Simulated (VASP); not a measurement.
# The band structure of NiPt

NiPt (space group P4/mmm, No. 123), a = 2.710 Å and c = 3.578 Å. The plot shows bands computed with PBEsol and spin–orbit coupling in VASP (12 × 12 × 9 k-points). Zero is the Fermi level.

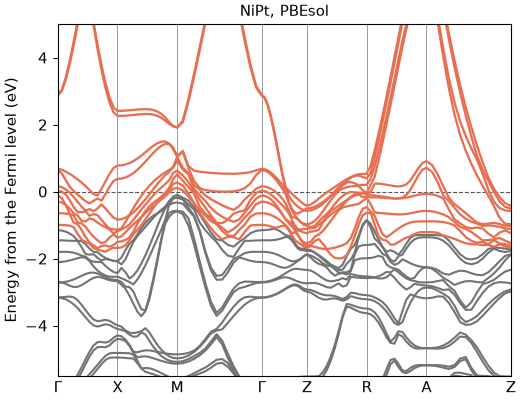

Ten bands cross the Fermi level on these lines, so there is no gap. The lowest of them runs from −2.00 eV between R and Z (about 47 % of the way from R) to 0.11 eV at M. Another, higher up, runs from −1.71 eV between Z and R (about 33 % of the way from Z) to 0.27 eV at M. The structure is taken as given: this run doesn't tell whether it is the form that the compound takes at room conditions.

Cost of the run (VASP, SCF and bands, PBEsol, spin-orbit, NiPt, 2 atoms, k-mesh 12×12×9, cutoff 400 eV): 15 min of wall time on 2 MPI ranks of AMD EPYC 7R43 (Zen 3), shared host.
